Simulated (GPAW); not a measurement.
**Energy-loss spectra of BeSe at finite momentum**

What would EELS show for BeSe at finite q? The cell comes from an older database entry, whose edges can differ from later determinations, mostly by under a per cent.

Program: GPAW 26.7.0. Level of theory: DFT, LDA, plane-wave PAW (GPAW data sets), scalar-relativistic, linear-response TDDFT with the ALDA kernel, finite momentum transfer. Results are calculated unless marked as measured.

The database entry behind the starting cell differs from later determinations by our own check (about 1.3 % short), so it need not match the best structure at ambient conditions.

### Step 1. Set-up

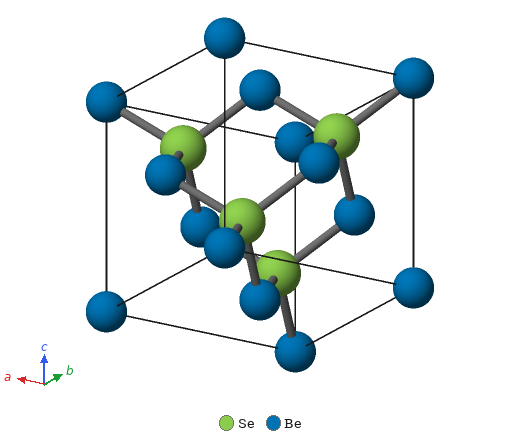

The cell as given, from a free direction (selenium green, beryllium blue). This picture shows the conventional cell, with its axes. Bonds to atoms that aren't drawn are left out. Some periodic images of atoms are drawn too.

### Step 2. Ground state

First the ground state: is it a metal or has it a gap?

This step: DFT, LDA, plane-wave PAW (GPAW data sets), scalar-relativistic, ground state (GPAW 26.7.0).

gs.py

```python
from ase import Atoms
from ase.dft.bandgap import bandgap
from gpaw import GPAW, PW, FermiDirac

atoms = Atoms(['Se', 'Be'],
              cell=[[0.000000000000, 2.535000000000, 2.535000000000],
                    [2.535000000000, 0.000000000000, 2.535000000000],
                    [2.535000000000, 2.535000000000, 0.000000000000]],
              scaled_positions=[[0.750000000000, 0.750000000000, 0.750000000000],
                                [0.000000000000, 0.000000000000, 0.000000000000]],
              pbc=[True, True, True])
atoms.calc = GPAW(mode=PW(400), xc='LDA', kpts={'size': (8, 8, 8), 'gamma': True},
                  occupations=FermiDirac(0.05), maxiter=150, txt='gs.txt')
print('energy (eV)', atoms.get_potential_energy())
print('Fermi level (eV)', atoms.calc.get_fermi_level())
print('valence electrons', atoms.calc.get_number_of_electrons())
print('gap (eV)', bandgap(atoms.calc, output=None)[0])
print('direct gap (eV)', bandgap(atoms.calc, direct=True, output=None)[0])
atoms.calc.write('gs.gpw')
```

Launch:

```sh
OMP_NUM_THREADS=1 python gs.py
```

Numbers of over 12 decimals in the logs are rounded to 6 here.

What it wrote:

```text
__  _  _
 | _ |_)|_||  |
 |__||  | ||/\| - 26.7.0

Versions:
  Python: 3.12.14
  ASE:    3.29.0
  Numpy:  2.5.5
  Scipy:  1.18.1
  Libxc:  7.0.0

Input parameters:
  mode=PW(ecut=400.0),
  kpts=MonkhorstPack(size=(8, 8, 8), gamma=True),
  maxiter=150,
  occupations=Occupations(name='fermi-dirac', width=0.05, fixmagmom=False),
  xc=XC(name='LDA')

Diagonalizing LCAO Hamiltonian
Converting LCAO to pw mode

[...]
|          6 |        10.099 |     0.000 |
|          7 |        10.099 |     0.000 |

Gap: 2.384 eV
Transition (v -> c):
  (s=0, k=0, n=3, [0.00, 0.00, 0.00]) -> (s=0, k=24, n=4, [0.50, 0.50, 0.00])
Direct/indirect transitions are different
Direct gap: 4.496 eV
Transition at: (s=0, k=0, n=3, [0.00, 0.00, 0.00])

--- standard output ---
energy (eV) -9.980749
Fermi level (eV) 6.466074
valence electrons 8.0
gap (eV) 2.384261
direct gap (eV) 4.496197
[key lines of the parts left out:]
Converged in 9 steps
Free energy:      -9.980749
dipole moment: (-1.251572, -1.251572, -1.251572)  # |e|*Ang
```

Elapsed: 5.1 s, on 1 thread of Arm Neoverse V1, shared host; peak memory 0.12 GiB.

This step gave:

- energy: -9.981 eV
- Fermi energy: 6.466 eV
- gap on the k-mesh: 2.384 eV
- direct gap on the mesh: 4.496 eV
- electrons: 8

There is a gap, 2.38 eV on this mesh (points off the mesh can give less).

### Step 3. Bands for the response

The response needs many more empty bands than the density does.

This step: DFT, LDA, plane-wave PAW (GPAW data sets), scalar-relativistic, bands at fixed density (GPAW 26.7.0).

nscf.py

```python
from ase.dft.bandgap import bandgap
from gpaw import GPAW, FermiDirac

calc = GPAW('gs.gpw').fixed_density(kpts={'size': (16, 16, 16), 'gamma': True}, nbands=28, convergence={'bands': 22},
                                    occupations=FermiDirac(0.001), txt='nscf.txt')
print('gap (eV)', bandgap(calc, output=None)[0])
print('direct gap (eV)', bandgap(calc, direct=True, output=None)[0])
print('top band over the Fermi level (eV)', min(calc.get_eigenvalues(kpt=k)[21] for k in range(len(calc.get_ibz_k_points()))) - calc.get_fermi_level())
calc.write('full.gpw', mode='all')
```

Launch:

```sh
OMP_NUM_THREADS=1 python nscf.py
```

What it wrote:

```text
Diagonalizing LCAO Hamiltonian
Converting LCAO to pw mode
convergence criteria:
- Maximum integral of absolute [eigenst]ate change: 4e-08 eV^2 / valence electron
maximum number of iterations: 150

SCF iterations
|iter     |      energy | eigst |  dens |
|iter:   1||             | +3.22 |       |
|iter:   2||             | +1.55 |       |
|iter:   3||             | -0.70 |       |
|iter:   4||             | -2.23 |       |
|iter:   5||             | -3.93 |       |
|iter:   6||             | -5.23 |       |
|iter:   7||             | -6.67 |       |
|iter:   8||             | -7.48c|       |
SCF steps: 8
  __  _  _
 | _ |_)|_||  |
 |__||  | ||/\| - 26.7.0

Versions:
  Python: 3.12.14
  ASE:    3.29.0
  Numpy:  2.5.5
  Scipy:  1.18.1
  Libxc:  7.0.0

Input parameters:
  mode=PW(ecut=400.0),
  convergence={'bands': 22},
  gpts=array([18, 18, 18]),
  kpts=MonkhorstPack(size=(16, 16, 16), gamma=True),
  maxiter=150,
  nbands=28,
  occupations=Occupations(name='fermi-dirac', width=0.001, fixmagmom=False),
  parallel={},
  xc=XC(name='LDA')

--- standard output ---
gap (eV) 2.384261
direct gap (eV) 4.496197
top band over the Fermi level (eV) 27.167416
```

Wall time 48 s (1 thread); peak memory 0.18 GiB.

### Step 4. Loss with ALDA

The adiabatic LDA kernel adds short-range exchange and correlation to the response; in crystals it binds no excitons.

This step: DFT, LDA, plane-wave PAW (GPAW data sets), scalar-relativistic, linear-response TDDFT with the ALDA kernel, finite momentum transfer (GPAW 26.7.0).

eels.py

```python
import numpy as np
from gpaw.response.df import DielectricFunction

df = DielectricFunction('full.gpw', frequencies={'type': 'nonlinear', 'domega0': 0.03, 'omega2': 8},
                        ecut=50,
                        eta=0.1,
                        nbands=22,
                        txt='df.txt')
for i, q_c in enumerate([[0.0000000000, 0.2500000000, 0.0000000000], [0.0000000000, 0.5000000000, 0.0000000000]]):
    df.get_eels_spectrum(xc='ALDA', q_c=np.array(q_c), filename=f'eels_{i}.csv')
```

Launch:

```sh
OMP_NUM_THREADS=1 python eels.py
```

What it wrote:

```text
Using integrator: PointIntegrator
NonLinearFrequencyDescriptor(from 0.000 to 49.084 eV, 463 points)
Nonperiodic BCs:  [False False False]
Using integrator: PointIntegrator
NonLinearFrequencyDescriptor(from 0.000 to 49.084 eV, 463 points)
Nonperiodic BCs:  [False False False]

Calculating chi0 body with:
    Ground state adapter containing:
    Number of spins: 1
    Number of kpoints: 4096
    Number of irreducible kpoints: 145
    Number of completely occupied states: 4
    Number of partially occupied states: 4

    Linear response parametrization:
    q_c: [0.0, 0.25, 0.0]
    Number of frequency points: 463
    Planewave cutoff: 50.0
    Number of bands: 22
    Number of planewaves: 24
    Broadening (eta): 0.1

Integrating chi0 body.

Symmetries of q_c:
    Direct symmetries (Uq -> q): 6
    Indirect symmetries (TUq -> q): 0
In total 6 allowed symmetries.

816 groups of equivalent kpoints. 80.078125% reduction.

Integral kind: spectral function
```

It took 22 s on 1 thread; peak memory 0.31 GiB.

Numbers from this step:

| Property | Result |
| --- | --- |
| centre of weight of the strongest loss peak in the window | 20.90 eV |

The loss function −Im 1/ε(q,E) has structure finer than the step of the table below, so its rows give means over 2 eV, whole bins alone (the curve runs from 0 to 27.1 eV). Peaks (eV: height): q = 0.54 Å⁻¹ 21.5: 2.99; q = 1.07 Å⁻¹ 21.5: 1.81.

The momentum lies along (0.58, -0.58, 0.58); shown as far as the bands summed reach, 27 eV. Loss function −Im 1/ε(q,E) against energy loss; means over each step:

```tsv
energy loss (eV)	q = 0.54 Å⁻¹	q = 1.07 Å⁻¹
2	0.00115	8.6e-4
4	0.00646	0.00451
6	0.0312	0.0218
8	0.0807	0.0618
10	0.184	0.162
12	0.346	0.275
14	0.581	0.454
16	0.907	0.509
18	1.49	0.750
20	2.33	1.40
22	2.37	1.60
24	1.35	1.34
26	0.805	1.24
```

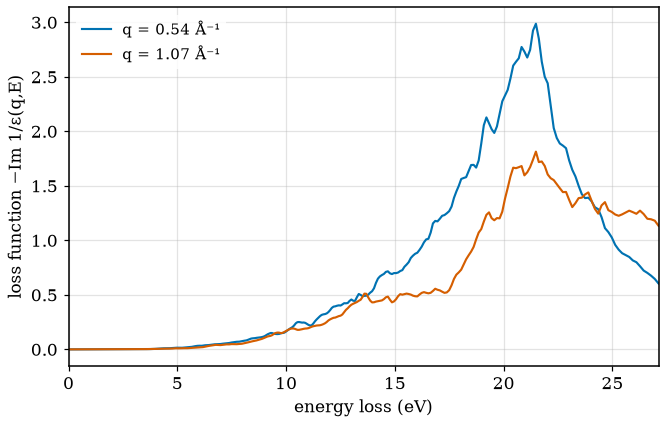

Loss function −Im 1/ε(q,E) against energy loss.

### Step 5. Loss at finite momentum

The inverse dielectric function at finite momentum is what electrons and inelastic X-rays measure.

This step: DFT, LDA, plane-wave PAW (GPAW data sets), scalar-relativistic, RPA, finite momentum transfer (GPAW 26.7.0).

eels.py

```python
import numpy as np
from gpaw.response.df import DielectricFunction

df = DielectricFunction('full.gpw', frequencies={'type': 'nonlinear', 'domega0': 0.03, 'omega2': 8},
                        ecut=50,
                        eta=0.1,
                        nbands=22,
                        txt='df.txt')
for i, q_c in enumerate([[0.0625000000, 0.0625000000, 0.0000000000], [0.1875000000, 0.1875000000, 0.0000000000], [0.3125000000, 0.3125000000, 0.0000000000], [0.5000000000, 0.5000000000, 0.0000000000], [0.7500000000, 0.7500000000, 0.0000000000], [1.0000000000, 1.0000000000, 0.0000000000]]):
    df.get_eels_spectrum(xc='RPA', q_c=np.array(q_c), filename=f'eels_{i}.csv')
```

Launch:

```sh
OMP_NUM_THREADS=1 python eels.py
```

What it wrote:

```text
Using integrator: PointIntegrator
NonLinearFrequencyDescriptor(from 0.000 to 49.084 eV, 463 points)
Nonperiodic BCs:  [False False False]
Using integrator: PointIntegrator
NonLinearFrequencyDescriptor(from 0.000 to 49.084 eV, 463 points)
Nonperiodic BCs:  [False False False]

Calculating chi0 body with:
    Ground state adapter containing:
    Number of spins: 1
    Number of kpoints: 4096
    Number of irreducible kpoints: 145
    Number of completely occupied states: 4
    Number of partially occupied states: 4

    Linear response parametrization:
    q_c: [0.0625, 0.0625, 0.0]
    Number of frequency points: 463
    Planewave cutoff: 50.0
    Number of bands: 22
    Number of planewaves: 27
    Broadening (eta): 0.1

Integrating chi0 body.

Symmetries of q_c:
    Direct symmetries (Uq -> q): 4
    Indirect symmetries (TUq -> q): 4
In total 8 allowed symmetries.

648 groups of equivalent kpoints. 84.1796875% reduction.

Integral kind: spectral function
```

Wall time 50 s (1 thread); peak memory 0.19 GiB.

The loss function −Im 1/ε(q,E) has structure finer than the step of the table below, so its rows give means over 2.5 eV, whole bins alone (the curve runs from 0 to 27.1 eV). Peaks (eV: height): q = 0.15 Å⁻¹ 21.75: 3.06; q = 0.46 Å⁻¹ 21.62: 2.51; q = 0.77 Å⁻¹ 22.30: 2.11; q = 1.24 Å⁻¹ 25.29: 1.40; q = 1.86 Å⁻¹ 26.27: 0.706.

The momentum lies along (0.00, 0.00, 1.00); shown as far as the bands summed reach, 27 eV. Table of loss function −Im 1/ε(q,E) by energy loss; means over each step:

```tsv
energy loss (eV)	q = 0.15 Å⁻¹	q = 0.46 Å⁻¹	q = 0.77 Å⁻¹	q = 1.24 Å⁻¹	q = 1.86 Å⁻¹
2.5	0.00178	0.00163	0.00187	0.00228	0.00105
5.0	0.0221	0.0169	0.0166	0.0144	0.0169
7.5	0.102	0.0927	0.0848	0.0922	0.0954
10.0	0.216	0.196	0.169	0.154	0.170
12.5	0.438	0.449	0.394	0.288	0.176
15.0	0.874	0.904	0.817	0.471	0.217
17.5	1.78	1.33	1.01	0.612	0.286
20.0	2.39	2.15	1.44	0.898	0.382
22.5	1.95	2.02	1.93	1.07	0.503
25.0	0.784	0.985	1.32	1.23	0.561
```

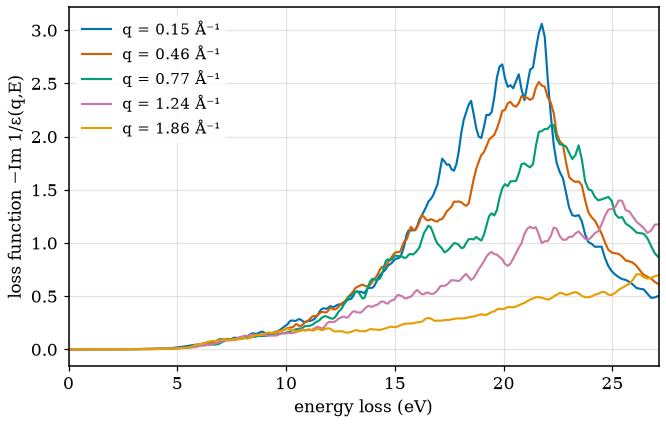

Loss function −Im 1/ε(q,E) against energy loss.

### Step 6. Summary of results

| Quantity | Value |
| --- | --- |
| centre of weight of the strongest loss peak in the window (loss with ALDA, q = 0.54 per Å) | 20.9 eV |

In words: At q = 0.54 Å⁻¹ the loss function has distinct maxima near 19.2 eV and 21.5 eV. Heights and fine structure depend on the k-mesh and the broadening typed. The window ends at 27 eV, and stronger loss can lie above it. Excitons are missing, and the LDA gap sets the onset of loss too low as a rule.

[Machine, clock and banner lines and Python warnings are left out of the logs.]

[Logs are printed without paths, hosts, clocks, repeated set-up lines and the standing remarks that a program may print on its own settings, such as how far it seeks lower states.]

[Hosts, paths, dates, database ids (printed as entryN), source tags and the programs' standing remarks are cut or masked in the printed files.]
